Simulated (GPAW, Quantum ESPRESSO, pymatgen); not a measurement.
**Beryllium: a ladder of relaxations against experiment**

A determination of Beryllium (Acta Crystallographica, Section B 40 169 1984; from the Crystallography Open Database) has the symmetry P6_3/mmc by its coordinates and, in the standard setting, a = 2.2853 Å, c = 3.5842 Å; the temperature isn't stated. Of 2 other database entries left by a screen for date, conditions and known doubts (one for each paper, copies merged, outliers from papers on other subjects dropped), 2 agree within 0.3 % on the edges; their volumes differ by +0.1 to +0.1 %. The database also has entries of this formula in P2_12_12, which weren't examined. The calculations give a static lattice, without the thermal and zero-point expansion that the measured cell holds, so a cell somewhat smaller than measured can be the better one. The base settings aren't converged: a higher cutoff moves the PBE volume by +0.4 %. The base settings aren't converged: a denser mesh moves the PBE edges by up to 0.24 %. How near does each level of theory come, and at what cost?

Main program and level: Quantum ESPRESSO 7.5; plane-wave DFT, scalar-relativistic, without spin-orbit coupling; levels PBE, PBEsol, LDA, rVV10, rev-vdW-DF2 and PBE-D3(BJ), program as each step says.

## (1) Set-up

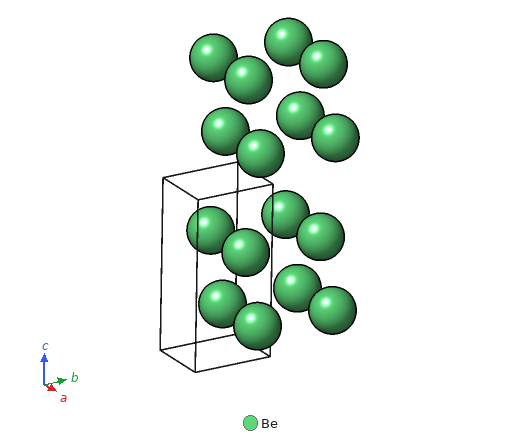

Start, viewed slightly off an axis; beryllium green. 2×2×2 cells are drawn.

Coordinates:

```cif
data_structure
_symmetry_space_group_name_H-M 'P6_3/mmc'
_symmetry_Int_Tables_number 194
_cell_length_a 2.2853
_cell_length_b 2.2853
_cell_length_c 3.5842
_cell_angle_alpha 90.000
_cell_angle_beta 90.000
_cell_angle_gamma 120.000
_cell_volume 16.21
loop_
_atom_site_label
_atom_site_type_symbol
_atom_site_symmetry_multiplicity
_atom_site_Wyckoff_symbol
_atom_site_fract_x
_atom_site_fract_y
_atom_site_fract_z
_atom_site_occupancy
Be1 Be 2 c 0.33333 0.66667 0.25000 1
```

## (2) PBE, the base run (Quantum ESPRESSO, GBRV 1.5 ultrasoft)

The work starts with PBE at the base settings of this series. The cutoff is 544 eV.

The input, pw.in:

```
&control
  calculation = 'vc-relax'
  pseudo_dir = './'
  outdir = './tmp'
  disk_io = 'none'
  tstress = .true.
  tprnfor = .true.
  forc_conv_thr = 3.89e-04
  etot_conv_thr = 1.0e-4
  nstep = 60
/
&system
  ibrav = 0
  nat = 2
  ntyp = 1
  ecutwfc = 40
  ecutrho = 240
  occupations = 'smearing'
  smearing = 'fd'
  degauss = 0.00367
/
&electrons
  conv_thr = 1.0e-08
  mixing_beta = 0.4
  electron_maxstep = 120
/
&ions
/
&cell
  press_conv_thr = 0.15
/
ATOMIC_SPECIES
  Be 9.012 be_pbe_v1.4.uspp.F.UPF
CELL_PARAMETERS angstrom
  2.28530000 0.00000000 0.00000000
  -1.14265000 1.97912786 0.00000000
  0.00000000 0.00000000 3.58420000
ATOMIC_POSITIONS crystal
  Be 0.33333333 0.66666667 0.25000000
  Be 0.66666667 0.33333333 0.75000000
K_POINTS automatic
  16 16 9 0 0 0
```

Launch:

```sh
> OMP_NUM_THREADS=1 mpirun -n 4 pw.x -nk 4 -in pw.in > pw.x.log
```

The program printed:

```text
Program PWSCF v.7.5 starts

     This program is part of the open-source Quantum ESPRESSO suite
     for quantum simulation of materials; please cite
         "P. Giannozzi et al., J. Phys.:Condens. Matter 21 395502 (2009);
         "P. Giannozzi et al., J. Phys.:Condens. Matter 29 465901 (2017);
         "P. Giannozzi et al., J. Chem. Phys. 152 154105 (2020);
          URL
     in publications or presentations arising from this work. More details at

     Parallel version (MPI & OpenMP), running on       4 processor cores
     Number of MPI processes:                 4
     Threads/MPI process:                     1

     MPI processes distributed on     1 nodes
     50401 MiB available memory on the printing compute node when the environment starts

     Current dimensions of program PWSCF are:
     Max number of different atomic species (ntypx) = 10
     Max number of k-points (npk) =  40000
     Max angular momentum in pseudopotentials (lmaxx) =  4
     Message from routine setup:
     using ibrav=0 with symmetry is DISCOURAGED, use correct ibrav instead

     K-points division:     npool     =       4
     Subspace diagonalization in iterative solution of the eigenvalue problem:
     a serial algorithm will be used

     G-vector sticks info
     --------------------
     sticks:   dense  smooth     PW     G-vecs:    dense   smooth      PW
     Sum         313     199     73                 6861     3741     723

     Using Slab Decomposition

     bravais-lattice index     =            0
     lattice parameter (alat)  =       4.3186  a.u.
     unit-cell volume          =     109.3971 (a.u.)^3
     number of atoms/cell      =            2
     number of atomic types    =            1
     number of electrons       =         8.00
     number of Kohn-Sham states=            8
     kinetic-energy cutoff     =      40.0000  Ry
     charge density cutoff     =     240.0000  Ry
     scf convergence threshold =      1.0E-08
     mixing beta               =       0.4000
     number of iterations used =            8  plain     mixing
     energy convergence thresh.=      1.0E-04
     force convergence thresh. =      3.9E-04
     press convergence thresh. =      1.5E-01
     Exchange-correlation=  SLA  PW   PBX  PBC
                           (   1   4   3   4   0   0   0)
     nstep                     =           60

     celldm(1)=   4.318591  celldm(2)=   0.000000  celldm(3)=   0.000000
     celldm(4)=   0.000000  celldm(5)=   0.000000  celldm(6)=   0.000000

     crystal axes: (cart. coord. in units of alat)
               a(1) = (   1.000000   0.000000   0.000000 )
               a(2) = (  -0.500000   0.866025   0.000000 )
               a(3) = (   0.000000   0.000000   1.568372 )

     reciprocal axes: (cart. coord. in units 2 pi/alat)
               b(1) = (  1.000000  0.577350 -0.000000 )
               b(2) = (  0.000000  1.154701  0.000000 )
               b(3) = (  0.000000 -0.000000  0.637604 )

     PseudoPot. # 1 for Be read from file:
     ./be_pbe_v1.4.uspp.F.UPF
     Pseudo is Ultrasoft, Zval =  4.0
     Generated by new atomic code, or converted to UPF format
     Using radial grid of  769 points,  6 beta functions with:
                l(1) =   0
                l(2) =   0
                l(3) =   0
                l(4) =   1
                l(5) =   1
                l(6) =   2
     Q(r) pseudized with 10 coefficients,  rinner =    1.000   1.000   1.000
                                                       1.000   1.000

     atomic species   valence    mass     pseudopotential
     Be                4.00     9.01200     Be( 1.00)

     24 Sym. Ops., with inversion, found (12 have fractional translation)

   Cartesian axes

     site n.     atom                  positions (alat units)
         1        Be     tau(   1) = (  -0.0000000   0.5773503   0.3920929  )
         2        Be     tau(   2) = (   0.5000000   0.2886751   1.1762788  )

     number of k points=   150  Fermi-Dirac smearing, width (Ry)=  0.0037
     [... k-point list left out ...]

     Dense  grid:     6861 G-vectors     FFT dimensions: (  24,  24,  36)

     Smooth grid:     3741 G-vectors     FFT dimensions: (  18,  18,  30)

     Estimated max dynamical RAM per process >      12.74 MB

     Estimated total dynamical RAM >      45.92 MB

     Initial potential from superposition of free atoms

     starting charge       7.9997, renormalised to       8.0000
     Starting wfcs are   10 randomized atomic wfcs

     total cpu time spent up to now is        0.4 secs

     per-process dynamical memory:    13.1 Mb

     Self-consistent Calculation

     iteration #  1     ecut=    40.00 Ry     beta= 0.40
     Davidson diagonalization with overlap
     ethr =  1.00E-02,  avg # of iterations =  2.4

     Threshold (ethr) on eigenvalues was too large:
     Diagonalizing with lowered threshold

     Davidson diagonalization with overlap
     ethr =  2.76E-05,  avg # of iterations =  3.3

     total cpu time spent up to now is        1.0 secs

     total energy              =     -56.49290425 Ry
     estimated scf accuracy    <       0.00224560 Ry

     iteration #  2     ecut=    40.00 Ry     beta= 0.40
     Davidson diagonalization with overlap
     ethr =  2.81E-05,  avg # of iterations =  1.0

[...]
--------------------
     sticks:   dense  smooth     PW     G-vecs:    dense   smooth      PW
     Sum         301     199     61                 6729     3645     699

     Using Slab Decomposition

     bravais-lattice index     =            0
     lattice parameter (alat)  =       4.3186  a.u.
     unit-cell volume          =     106.8287 (a.u.)^3
     number of atoms/cell      =            2
     number of atomic types    =            1
     number of electrons       =         8.00
     number of Kohn-Sham states=            8
     kinetic-energy cutoff     =      40.0000  Ry
     charge density cutoff     =     240.0000  Ry
     scf convergence threshold =      1.0E-10
     mixing beta               =       0.4000
     number of iterations used =            8  plain     mixing
     press convergence thresh. =      1.5E-01
     Exchange-correlation=  SLA  PW   PBX  PBC
                           (   1   4   3   4   0   0   0)

     celldm(1)=   4.318591  celldm(2)=   0.000000  celldm(3)=   0.000000
     celldm(4)=   0.000000  celldm(5)=   0.000000  celldm(6)=   0.000000

     crystal axes: (cart. coord. in units of alat)
               a(1) = (   0.991662   0.000000  -0.000000 )
               a(2) = (  -0.495831   0.858805   0.000000 )
               a(3) = (  -0.000000   0.000000   1.557412 )

     reciprocal axes: (cart. coord. in units 2 pi/alat)
               b(1) = (  1.008408  0.582205 -0.000000 )
               b(2) = ( -0.000000  1.164409 -0.000000 )
               b(3) = (  0.000000 -0.000000  0.642091 )

     PseudoPot. # 1 for Be read from file:
     ./be_pbe_v1.4.uspp.F.UPF
     Pseudo is Ultrasoft, Zval =  4.0
     Generated by new atomic code, or converted to UPF format
     Using radial grid of  769 points,  6 beta functions with:
                l(1) =   0
                l(2) =   0
                l(3) =   0
                l(4) =   1
                l(5) =   1
                l(6) =   2
     Q(r) pseudized with 10 coefficients,  rinner =    1.000   1.000   1.000
                                                       1.000   1.000

     atomic species   valence    mass     pseudopotential
     Be                4.00     9.01200     Be( 1.00)

     24 Sym. Ops., with inversion, found (12 have fractional translation)

   Cartesian axes

     site n.     atom                  positions (alat units)
         1        Be     tau(   1) = (  -0.0000000   0.5725364   0.3893530  )
         2        Be     tau(   2) = (   0.4958311   0.2862682   1.1680590  )

     number of k points=   150  Fermi-Dirac smearing, width (Ry)=  0.0037
     [... k-point list left out ...]

     Dense  grid:     6729 G-vectors     FFT dimensions: (  24,  24,  36)

     Smooth grid:     3645 G-vectors     FFT dimensions: (  18,  18,  30)

     Estimated max dynamical RAM per process >      12.61 MB

     Estimated total dynamical RAM >      45.50 MB

     Initial potential from superposition of free atoms

     starting charge       7.9997, renormalised to       8.0000
     Starting wfcs are   10 randomized atomic wfcs

[...]
per-process dynamical memory:    17.5 Mb

     Self-consistent Calculation

[...]
c_bands:  1 eigenvalues not converged
[...]
total energy              =     -56.49308606 Ry
[...]
iteration #  2     ecut=    40.00 Ry     beta= 0.40
     Davidson diagonalization with overlap
     ethr =  2.83E-05,  avg # of iterations =  1.0

     total cpu time spent up to now is        6.7 secs

     total energy              =     -56.49296396 Ry
     estimated scf accuracy    <       0.00074861 Ry

     iteration #  3     ecut=    40.00 Ry     beta= 0.40
     Davidson diagonalization with overlap
     ethr =  9.36E-06,  avg # of iterations =  1.0

     total cpu time spent up to now is        6.9 secs

     total energy              =     -56.49297943 Ry
     estimated scf accuracy    <       0.00000051 Ry

     iteration #  4     ecut=    40.00 Ry     beta= 0.40
     Davidson diagonalization with overlap
     ethr =  6.40E-09,  avg # of iterations =  3.1

     total cpu time spent up to now is        7.1 secs

     total energy              =     -56.49298007 Ry
     estimated scf accuracy    <       0.00000001 Ry

     iteration #  5     ecut=    40.00 Ry     beta= 0.40
     Davidson diagonalization with overlap
     ethr =  1.26E-10,  avg # of iterations =  1.2

     total cpu time spent up to now is        7.3 secs

     total energy              =     -56.49298007 Ry
     estimated scf accuracy    <          2.4E-10 Ry

     iteration #  6     ecut=    40.00 Ry     beta= 0.40
     Davidson diagonalization with overlap
     ethr =  3.01E-12,  avg # of iterations =  1.5

     total cpu time spent up to now is        7.5 secs

     End of self-consistent calculation
     [... eigenvalues left out ...]
     the Fermi energy is     8.6880 ev

!    total energy              =     -56.49298007 Ry
     estimated scf accuracy    <          2.3E-11 Ry
     smearing contrib. (-TS)   =      -0.00006608 Ry
     internal energy E=F+TS    =     -56.49291399 Ry

     The total energy is F=E-TS. E is the sum of the following terms:
     one-electron contribution =     -30.96422942 Ry
     hartree contribution      =       9.21118248 Ry
     xc contribution           =     -10.20463158 Ry
     ewald contribution        =     -24.53523546 Ry

     convergence has been achieved in   6 iterations

     Forces acting on atoms (cartesian axes, Ry/au):

     atom    1 type  1   force =    -0.00000000   -0.00000000    0.00000000
     atom    2 type  1   force =     0.00000000    0.00000000   -0.00000000

     Total force =     0.000000     Total SCF correction =     0.000000

     Computing stress (Cartesian axis) and pressure

          total   stress  (Ry/bohr**3)                   (kbar)     P=       -1.30
  -0.00000894  -0.00000000   0.00000000           -1.32       -0.00        0.00
  -0.00000000  -0.00000894   0.00000000           -0.00       -1.32        0.00
   0.00000000   0.00000000  -0.00000854            0.00        0.00       -1.26

     Message from routine punch:
     Nothing written, as per user request (disk_io='none')

     [... timings left out ...]
=------------------------------------------------------------------------------=
   JOB DONE.
=------------------------------------------------------------------------------=
```

Run time: 8.2 s. Hardware: 4 MPI ranks of Arm Neoverse V1, shared host; peak memory 0.2 GiB.

The steps of the relaxation:

| step | energy less that of the first step (eV) | largest force (eV/Å) | volume (Å³) |
| --- | --- | --- | --- |
| 1 | 0.0000 | 0.0000 | 16.21 |
| 2 | -0.0031 | 0.0000 | 15.97 |
| 3 | -0.0036 | 0.0000 | 15.83 |
| 4 | -0.0036 | 0.0000 | 15.83 |
| 5 | -0.0036 | 0.0000 | 15.83 |
| 6 | -0.0023 | 0.0000 | 15.83 |

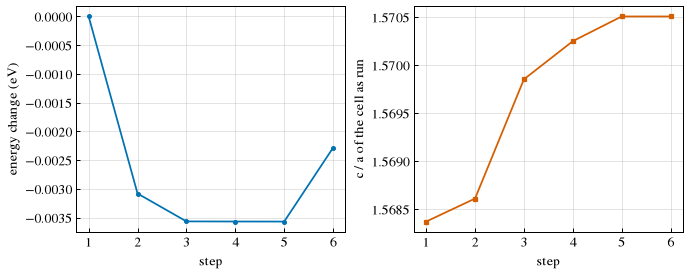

Energy and cell shape along the relaxation.

| conventional cell, symmetrised | before | after | change |
| --- | --- | --- | --- |
| a (Å) | 2.285 | 2.266 | -0.8 % |
| b (Å) | 2.285 | 2.266 | -0.8 % |
| c (Å) | 3.584 | 3.559 | -0.7 % |
| volume (Å³/atom) | 8.11 | 7.92 | -2.3 % |

The relaxed structure:

```
Be
1.0
     2.26625    0.00000    0.00000
    -1.13312    1.96263    0.00000
     0.00000    0.00000    3.55915
Be
2
Cartesian
  0.0000 1.3084 0.8898
  1.1331 0.6542 2.6694
```

Quantum ESPRESSO ends a cell relaxation with one calculation on a basis chosen anew, whose energy isn't comparable with those of the walk. The program keeps the symmetry of the start, so no distortion to lower symmetry was tested.

Conventional cell: a = 2.2662 Å (-0.83 %), c = 3.5591 Å (-0.70 %); volume 7.915 Å³ an atom.

PBE: volume error -2.3 %.

## (3) PBEsol

PBEsol was built with lattice constants of solids in mind.

pw.in: that of step 2 with these lines changed.

```diff
@@ -32,3 +32,3 @@
 ATOMIC_SPECIES
-  Be 9.012 be_pbe_v1.4.uspp.F.UPF
+  Be 9.012 be_pbesol_v1.4.uspp.F.UPF
 CELL_PARAMETERS angstrom
```

The program printed:

```text
[banner, memory and clock lines left out]
Program PWSCF v.7.5 starts

          URL

     Message from routine setup:
     using ibrav=0 with symmetry is DISCOURAGED, use correct ibrav instead

     G-vector sticks info

     bravais-lattice index     =            0
     lattice parameter (alat)  =       4.3186  a.u.
     unit-cell volume          =     109.3971 (a.u.)^3
     number of atoms/cell      =            2
[...]
Total force =     0.000000     Total SCF correction =     0.000000

     Computing stress (Cartesian axis) and pressure

          total   stress  (Ry/bohr**3)                   (kbar)     P=       -1.69
[...]
0.00000000  -0.00001188   0.00000000            0.00       -1.75        0.00
   0.00000000   0.00000000  -0.00001079            0.00        0.00       -1.59

     Message from routine punch:
     Nothing written, as per user request (disk_io='none')

     [... timings left out ...]
[key lines of the parts left out:]
!    total energy              =     -56.19863984 Ry
the Fermi energy is     8.7486 ev
convergence has been achieved in   6 iterations
```

The job ended after 8.3 s (4 MPI ranks; peak memory 0.2 GiB; 33 s of CPU time).

Conventional cell: a = 2.2586 Å (-1.17 %), c = 3.5506 Å (-0.94 %); volume 7.843 Å³ an atom.

PBEsol: volume error -3.2 %, against -2.3 % for PBE; the edges move by 0.34 % at most.

## (4) LDA

LDA binds too strongly as a rule, so it should give a small cell.

pw.in: that of step 3 with these lines changed.

```diff
@@ -32,3 +32,3 @@
 ATOMIC_SPECIES
-  Be 9.012 be_pbesol_v1.4.uspp.F.UPF
+  Be 9.012 be_lda_v1.4.uspp.F.UPF
 CELL_PARAMETERS angstrom
```

The program printed:

```text
[banner, memory and clock lines left out]
Program PWSCF v.7.5 starts

          URL

     Message from routine setup:
     using ibrav=0 with symmetry is DISCOURAGED, use correct ibrav instead

     G-vector sticks info

     bravais-lattice index     =            0
     lattice parameter (alat)  =       4.3186  a.u.
     unit-cell volume          =     109.3971 (a.u.)^3
     number of atoms/cell      =            2
[...]
Total force =     0.000000     Total SCF correction =     0.000000

     Computing stress (Cartesian axis) and pressure

          total   stress  (Ry/bohr**3)                   (kbar)     P=       -3.45
[...]
-0.00000000  -0.00002431   0.00000000           -0.00       -3.58        0.00
  -0.00000000  -0.00000000  -0.00002172           -0.00       -0.00       -3.20

     Message from routine punch:
     Nothing written, as per user request (disk_io='none')

     [... timings left out ...]
[key lines of the parts left out:]
!    total energy              =     -55.98866636 Ry
the Fermi energy is     8.9278 ev
convergence has been achieved in   6 iterations
```

The job ended after 8.1 s (4 MPI ranks; peak memory 0.2 GiB).

Conventional cell: a = 2.2290 Å (-2.46 %), c = 3.5069 Å (-2.16 %); volume 7.545 Å³ an atom.

The last calculation, on a fresh basis, leaves -0.35 GPa. That residue limits the comparison, and a cutoff test may show a larger error.

LDA: volume error -6.9 %, against -2.3 % for PBE; the edges move by 1.64 % at most.

## (5) rVV10

rVV10 joins a stiff exchange to a nonlocal correlation term; it runs on the PBE potentials.

pw.in: that of step 4 with these lines changed.

```diff
@@ -20,2 +20,3 @@
   degauss = 0.00367
+  input_dft = 'rvv10'
 /
@@ -32,3 +33,3 @@
 ATOMIC_SPECIES
-  Be 9.012 be_lda_v1.4.uspp.F.UPF
+  Be 9.012 be_pbe_v1.4.uspp.F.UPF
 CELL_PARAMETERS angstrom
```

The program printed:

```text
[banner, memory and clock lines left out]
Program PWSCF v.7.5 starts

          URL

     IMPORTANT: XC functional enforced from input :
     Exchange-correlation= RVV10
                           (   1   4  13   4  26   0   0)
     Any further DFT definition will be discarded
     Please, verify this is what you really want

     Message from routine setup:
     using ibrav=0 with symmetry is DISCOURAGED, use correct ibrav instead

     G-vector sticks info
[...]
Total force =     0.000000     Total SCF correction =     0.000000

     Computing stress (Cartesian axis) and pressure

          total   stress  (Ry/bohr**3)                   (kbar)     P=       -1.85
[...]
0.00000000  -0.00001313   0.00000000            0.00       -1.93        0.00
  -0.00000000   0.00000000  -0.00001153           -0.00        0.00       -1.70

     Message from routine punch:
     Nothing written, as per user request (disk_io='none')

     [... timings left out ...]
[key lines of the parts left out:]
!    total energy              =     -56.62568331 Ry
the Fermi energy is     8.7533 ev
convergence has been achieved in   6 iterations
```

Run time: 11 s. Hardware: 4 MPI ranks; peak memory 0.23 GiB; 45 s of CPU time.

Conventional cell: a = 2.2567 Å (-1.25 %), c = 3.5505 Å (-0.94 %); volume 7.829 Å³ an atom.

rVV10: volume error -3.4 %, against -2.3 % for PBE; the edges move by 0.42 % at most.

(Part 1 of 2 ends here.)

[Logs are printed without paths, hosts, clocks, repeated set-up lines and the standing remarks that a program may print on its own settings, such as how far it seeks lower states.]

[Hosts, paths, dates, database ids (printed as entryN), source tags and the programs' standing remarks are cut or masked in the printed files.]

[Quantum ESPRESSO's closing line is left out.]
